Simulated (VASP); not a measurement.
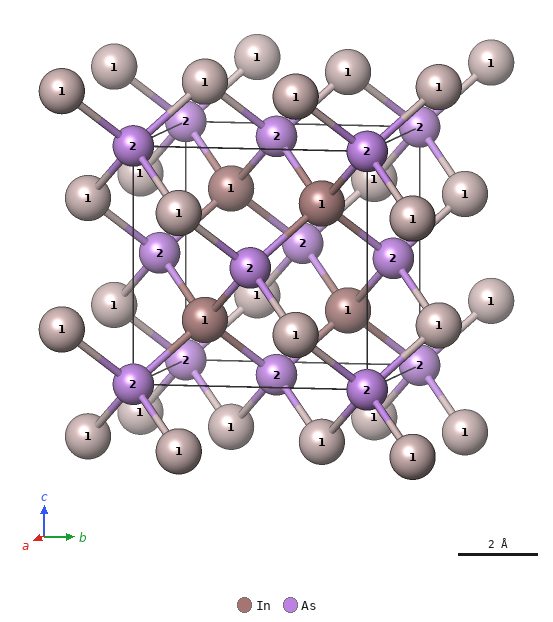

**Figure 1.** The starting structure (ball-and-stick view of the cell 4 times as large as that of the calculation, set on its symmetry axes, seen slightly off an axis; neighbours outside the cell are drawn fainter; atoms are numbered from 1 in the order of the input). Near neighbours in the crystal (not all of them lie inside the picture): In has 4 As at 2.64 Å; As has 4 In at 2.64 Å.

**Geometry relaxation of InAs (part 1 of 2)**

The run: geometry relaxation of InAs (F-43m, 2 atoms in the cell). Method and program: Kohn-Sham DFT of a periodic cell, r2SCAN, VASP PAW PBE potentials, recommended, no spin polarisation (VASP 6.6.1).

The structure derives from a Materials Project entry.

### OSZICAR
```
N       E                     dE             d eps       ncg     rms          rms(c)
DAV:   1     0.815683123096E+02    0.81568E+02   -0.98899E+03  1882   0.175E+03
DAV:   2    -0.324927513260E+02   -0.11406E+03   -0.11032E+03  1937   0.350E+02
DAV:   3    -0.412237459888E+02   -0.87310E+01   -0.84634E+01  2437   0.949E+01
DAV:   4    -0.414545904559E+02   -0.23084E+00   -0.23071E+00  2054   0.173E+01
DAV:   5    -0.414647915226E+02   -0.10201E-01   -0.10200E-01  2926   0.335E+00    0.611E+00
DAV:   6    -0.380252162879E+02    0.34396E+01   -0.21196E+00  2282   0.369E+01    0.308E+00
DAV:   7    -0.380230635902E+02    0.21527E-02   -0.65784E-01  1937   0.127E+01    0.147E+00
DAV:   8    -0.380084916229E+02    0.14572E-01   -0.38904E-01  1887   0.828E+00    0.102E+00
DAV:   9    -0.380182553902E+02   -0.97638E-02   -0.23394E-02  2232   0.201E+00    0.757E-01
DAV:  10    -0.380296122499E+02   -0.11357E-01   -0.16377E-01  1882   0.458E+00    0.514E-01
DAV:  11    -0.380620104093E+02   -0.32398E-01   -0.47964E-02  1880   0.256E+00    0.236E-01
DAV:  12    -0.380626819795E+02   -0.67157E-03   -0.47088E-03  1972   0.696E-01    0.214E-01
DAV:  13    -0.380587810372E+02    0.39009E-02   -0.33127E-03  1902   0.861E-01    0.138E-01
DAV:  14    -0.380630006042E+02   -0.42196E-02   -0.29112E-03  1882   0.610E-01    0.395E-02
DAV:  15    -0.380630410280E+02   -0.40424E-04   -0.49948E-04  2267   0.262E-01    0.479E-02
DAV:  16    -0.380631466725E+02   -0.10564E-03   -0.93470E-05  1917   0.129E-01    0.315E-02
DAV:  17    -0.380631587138E+02   -0.12041E-04   -0.22234E-05  1922   0.690E-02    0.265E-02
DAV:  18    -0.380631586906E+02    0.23158E-07   -0.13252E-06  2488   0.103E-02    0.256E-02
DAV:  19    -0.380631583591E+02    0.33155E-06   -0.29895E-06  1932   0.173E-02    0.211E-02
DAV:  20    -0.380631564781E+02    0.18810E-05   -0.20950E-05  2097   0.439E-02    0.589E-03
DAV:  21    -0.380631554677E+02    0.10104E-05   -0.19029E-06  2077   0.128E-02    0.469E-03
DAV:  22    -0.380631576367E+02   -0.21690E-05   -0.91362E-07  2027   0.102E-02    0.317E-03
DAV:  23    -0.380631579932E+02   -0.35656E-06   -0.16787E-07  1503   0.603E-03    0.487E-03
DAV:  24    -0.380631576403E+02    0.35288E-06   -0.42736E-07  2092   0.589E-03    0.355E-03
DAV:  25    -0.380631576484E+02   -0.80672E-08   -0.27514E-07  1962   0.474E-03
   1 F= -.38063158E+02 E0= -.38063099E+02  d E =-.380632E+02
       N       E                     dE             d eps       ncg     rms          rms(c)
DAV:   1    -0.380637661344E+02   -0.60849E-03   -0.16030E-02  2402   0.280E+00    0.173E-01
DAV:   2    -0.380632492407E+02    0.51689E-03   -0.11466E-03  2407   0.859E-01    0.563E-02
DAV:   3    -0.380631662947E+02    0.82946E-04   -0.21135E-04  2277   0.361E-01    0.279E-02
DAV:   4    -0.380631665097E+02   -0.21490E-06   -0.50142E-05  1897   0.816E-02    0.267E-02
DAV:   5    -0.380631679936E+02   -0.14839E-05   -0.13898E-05  1912   0.463E-02    0.919E-03
DAV:   6    -0.380631526014E+02    0.15392E-04   -0.28702E-05  1897   0.759E-02    0.722E-03
DAV:   7    -0.380631683023E+02   -0.15701E-04   -0.75163E-06  1897   0.338E-02    0.673E-03
DAV:   8    -0.380631693493E+02   -0.10470E-05   -0.97850E-07  1932   0.134E-02    0.234E-03
DAV:   9    -0.380631694065E+02   -0.57208E-07   -0.22210E-07  2246   0.474E-03
   2 F= -.38063169E+02 E0= -.38063107E+02  d E =-.117581E-04
       N       E                     dE             d eps       ncg     rms          rms(c)
DAV:   1    -0.380632535516E+02   -0.84202E-04   -0.21678E-03  2382   0.103E+00    0.635E-02
DAV:   2    -0.380631812749E+02    0.72277E-04   -0.15633E-04  2412   0.318E-01    0.206E-02
DAV:   3    -0.380631715964E+02    0.96785E-05   -0.28433E-05  2267   0.133E-01    0.105E-02
DAV:   4    -0.380631726020E+02   -0.10056E-05   -0.72449E-06  1907   0.312E-02    0.976E-03
DAV:   5    -0.380631744030E+02   -0.18010E-05   -0.20548E-06  1907   0.178E-02    0.317E-03
DAV:   6    -0.380631716384E+02    0.27646E-05   -0.39439E-06  1907   0.278E-02    0.264E-03
DAV:   7    -0.380631741096E+02   -0.24712E-05   -0.10766E-06  1892   0.127E-02    0.250E-03
DAV:   8    -0.380631744381E+02   -0.32849E-06   -0.11043E-07  1346   0.472E-03    0.620E-04
DAV:   9    -0.380631744942E+02   -0.56104E-07   -0.39270E-08   976   0.274E-03
   3 F= -.38063174E+02 E0= -.38063114E+02  d E =-.168458E-04
```

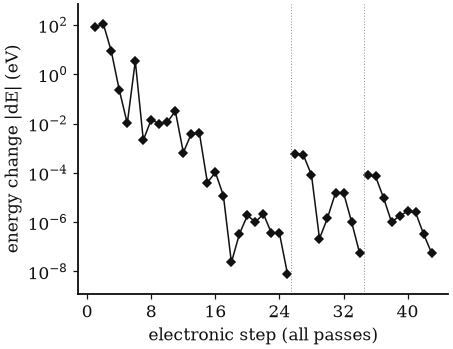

**Figure 2.** Convergence of the self-consistent field: energy change |dE| against the electronic step. Each stretch between dotted lines is the SCF of one geometry step of a relaxation. The 3 ionic steps take 9 to 25 electronic steps each. The density is held fixed in the first few steps, and dE rises again when its update begins.

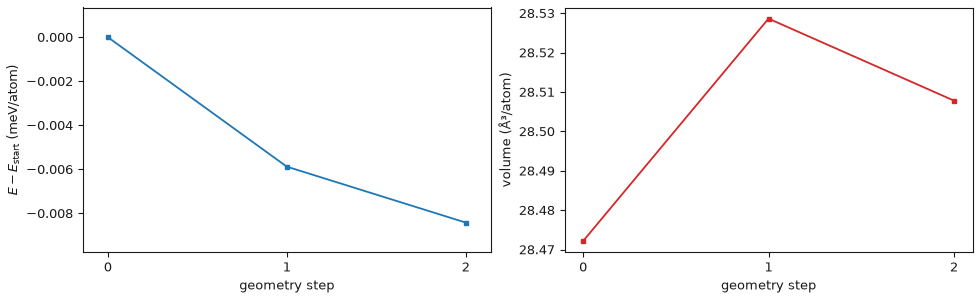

**Figure 3.** Progress of the relaxation, step by step (steps are counted from 0). The energy falls by next to nothing (0.0 meV per atom) in 2 geometry steps. All forces vanish by symmetry, so only the cell relaxes. No atom moves by more than 0.005 Å relative to the cell. The volume changes by +0.1 %, with a = b = c 6.107 → 6.110 Å (0.0 %). The space group stays F-43m (No. 216).

### Parts of OUTCAR
```
SYSTEM = InAs
   PREC = Accurate
   ENCUT = 600
   EDIFF = 1E-7
   ISMEAR = 0
   LREAL = .False.
   LASPH = .True.
   NELM = 100
   ISIF = 3
   METAGGA = R2SCAN
   IBRION = 2
   NSW = 90
   EDIFFG = -0.005

 ion  position               nearest neighbor table
   1  0.250  0.250  0.250-   2 2.64   2 2.64   2 2.64   2 2.64
   2  0.000  0.000  0.000-   1 2.64   1 2.64   1 2.64   1 2.64

  LATTYP: Found a face centered cubic cell.
 ALAT       =     6.1071233200

  Lattice vectors:

 A1 = (   0.0000000000,   3.0535616600,   3.0535616600)
 A2 = (   3.0535616600,   0.0000000000,   3.0535616600)
 A3 = (   3.0535616600,   3.0535616600,   0.0000000000)

Analysis of symmetry for initial positions (statically):
=====================================================================
 Subroutine PRICEL returns:
 Original cell was already a primitive cell.

 Routine SETGRP: Setting up the symmetry group for a
 face centered cubic supercell.

 Subroutine GETGRP returns: Found 24 space group operations
 (whereof 24 operations were pure point group operations)
 out of a pool of 48 trial point group operations.

The static configuration has the point symmetry T_d .

Analysis of symmetry for dynamics (positions and initial velocities):
=====================================================================
 Subroutine PRICEL returns:
 Original cell was already a primitive cell.

 Routine SETGRP: Setting up the symmetry group for a
 face centered cubic supercell.

 Subroutine GETGRP returns: Found 24 space group operations
 (whereof 24 operations were pure point group operations)
 out of a pool of 48 trial point group operations.

The dynamic configuration has the point symmetry T_d .

 Subroutine INISYM returns: Found 24 space group operations
 (whereof 24 operations are pure point group operations),
 and found     1 'primitive' translations

----------------------------------------------------------------------------------------

                                     Primitive cell

  volume of cell :      56.9443

  direct lattice vectors                    reciprocal lattice vectors
     0.000000000  3.053561660  3.053561660    -0.163743214  0.163743214  0.163743214
     3.053561660  0.000000000  3.053561660     0.163743214 -0.163743214  0.163743214
     3.053561660  3.053561660  0.000000000     0.163743214  0.163743214 -0.163743214

  length of vectors
     4.318388313  4.318388313  4.318388313     0.283611566  0.283611566  0.283611566

  position of ions in fractional coordinates (direct lattice)
     0.250000000  0.250000000  0.250000000
     0.000000000  0.000000000  0.000000000

  ion indices of the primitive-cell ions
   primitive index   ion index
                 1           1
                 2           2

----------------------------------------------------------------------------------------

 KPOINTS: Automatic mesh

Automatic generation of k-mesh.
 Grid dimensions read from file:
 generate k-points for:   12   12   12

 Generating k-lattice:

  Cartesian coordinates                     Fractional coordinates (reciprocal lattice)
    -0.013645268  0.013645268  0.013645268     0.083333333  0.000000000  0.000000000
     0.013645268 -0.013645268  0.013645268     0.000000000  0.083333333  0.000000000
     0.013645268  0.013645268 -0.013645268     0.000000000  0.000000000  0.083333333

  Length of vectors
     0.023634297  0.023634297  0.023634297

  Shift w.r.t. Gamma in fractional coordinates (k-lattice)
     0.000000000  0.000000000  0.000000000

 Subroutine IBZKPT returns following result:
 ===========================================

 Found     72 irreducible k-points:

 Following reciprocal coordinates:
            Coordinates               Weight
  0.000000  0.000000  0.000000      1.000000
  0.083333  0.000000  0.000000      8.000000
  0.166667  0.000000  0.000000      8.000000
  0.250000  0.000000  0.000000      8.000000
  0.333333  0.000000  0.000000      8.000000
  0.416667  0.000000  0.000000      8.000000
  0.500000  0.000000  0.000000      4.000000
  0.083333  0.083333  0.000000      6.000000
  0.166667  0.083333  0.000000     24.000000
  0.250000  0.083333  0.000000     24.000000
  0.333333  0.083333  0.000000     24.000000
  0.416667  0.083333  0.000000     24.000000
  0.500000  0.083333  0.000000     24.000000
 -0.416667  0.083333  0.000000     24.000000
 -0.333333  0.083333  0.000000     24.000000
 -0.250000  0.083333  0.000000     24.000000
 -0.166667  0.083333  0.000000     24.000000
 -0.083333  0.083333  0.000000     12.000000
  0.166667  0.166667  0.000000      6.000000
  0.250000  0.166667  0.000000     24.000000
  0.333333  0.166667  0.000000     24.000000
  0.416667  0.166667  0.000000     24.000000
  0.500000  0.166667  0.000000     24.000000
 -0.416667  0.166667  0.000000     24.000000
 [... further k-points ...]
   k-points           NKPTS =     72   k-points in BZ     NKDIM =     72   number of bands    NBANDS=     13
   number of dos      NEDOS =    301   number of ions     NIONS =      2
   total plane-waves  NPLWV =  46656
   dimension x,y,z NGX =    36 NGY =   36 NGZ =   36
   dimension x,y,z NGXF=    72 NGYF=   72 NGZF=   72
   ions per type =               1   1
   NGX,Y,Z   is equivalent  to a cutoff of  13.86, 13.86, 13.86 a.u.
   NGXF,Y,Z  is equivalent  to a cutoff of  27.72, 27.72, 27.72 a.u.
 SYSTEM =  InAs
   PREC   = accura    normal or accurate (medium, high low for compatibility)
   ISTART =      0    job   : 0-new  1-cont  2-samecut
   ICHARG =      2    charge: 1-file 2-atom 10-const
   ISPIN  =      1    spin polarized calculation?
   LNONCOLLINEAR =      F non collinear calculations
   LSORBIT =      F    spin-orbit coupling
   LASPH  =      T    aspherical Exc in radial PAW
   ENCUT  =  600.0 eV  44.10 Ry    6.64 a.u.   8.62  8.62  8.62*2*pi/ulx,y,z
   NELM   =    100;   NELMIN=  2; NELMDL= -5     # of ELM steps
   EDIFF  = 0.1E-06   stopping-criterion for ELM
   LREAL  =      F    real-space projection
   EDIFFG = -.5E-02   stopping-criterion for IOM
   NSW    =     90    number of steps for IOM
   IBRION =      2    ionic relax: 0-MD 1-quasi-New 2-CG
   NFREE  =      1    steps in history (QN), initial steepest desc. (CG)
   ISIF   =      3    stress and relaxation
   ISYM   =      2    0-nonsym 1-usesym 2-fastsym
   POTIM  = 0.5000    time-step for ionic-motion
   TEBEG  =    0.0;   TEEND  =   0.0 temperature during run
   PSTRESS=    0.0 pullay stress
   NELECT =      18.0000    total number of electrons
   NUPDOWN=      -1.0000    fix difference up-down
   EMIN   =  10.00;   EMAX   =-10.00  energy-range for DOS
   EFERMI =   0.00;   METHOD = LEGACY
   ISMEAR =     0;   SIGMA  =   0.10  broadening in eV -4-tet -1-fermi 0-gaus
   EFERMI_NEDOS =   21; number of points for ismear=-14 and -15
   IALGO  =     38    algorithm
   IMIX   =      4    mixing-type and parameters
     AMIX     =   0.40;   BMIX     =  1.00
     AMIX_MAG =   1.60;   BMIX_MAG =  1.00
  volume/ion in A,a.u.               =      28.47       192.14
  Fermi-wavevector in a.u.,A,eV,Ry     =   1.115190  2.107404 16.920877  1.243649
  Thomas-Fermi vector in A             =   2.251793
   LORBIT       =      0    0 simple, 1 ext, 2 COOP (PROOUT), +10 PAW based schemes
   METAGGA = R2SCAN    functional components
   LHFCALC =     F    Hartree Fock is set to
   AEXX    =    0.0000 exact exchange contribution
   IVDW    =     0    specifies the selected vdW correction
   LEPSILON=     F    determine dielectric tensor
   LRPA    =     F    only Hartree local field effects (RPA)
 conjugate gradient relaxation of ions
 non-spin polarized calculation
 Gauss-broadening in eV      SIGMA  =   0.10
  energy-cutoff  :      600.00
  volume of cell :       56.94
 maximum number of plane-waves:      1924
   NGX = 17   NGY = 17   NGZ = 17

--------------------------------------- Ionic step        1  -------------------------------------------

 number of electron      18.0000002 magnetization
```

Time and hardware: the r2SCAN cell relaxation behind this (2 atoms in its input) took 6.3 min of wall time on one MPI rank of Intel Xeon Platinum 8488C (Sapphire Rapids). Launch command: `mpirun -np 1 vasp_std > vasp.out`. The host was shared, so the time is rough.
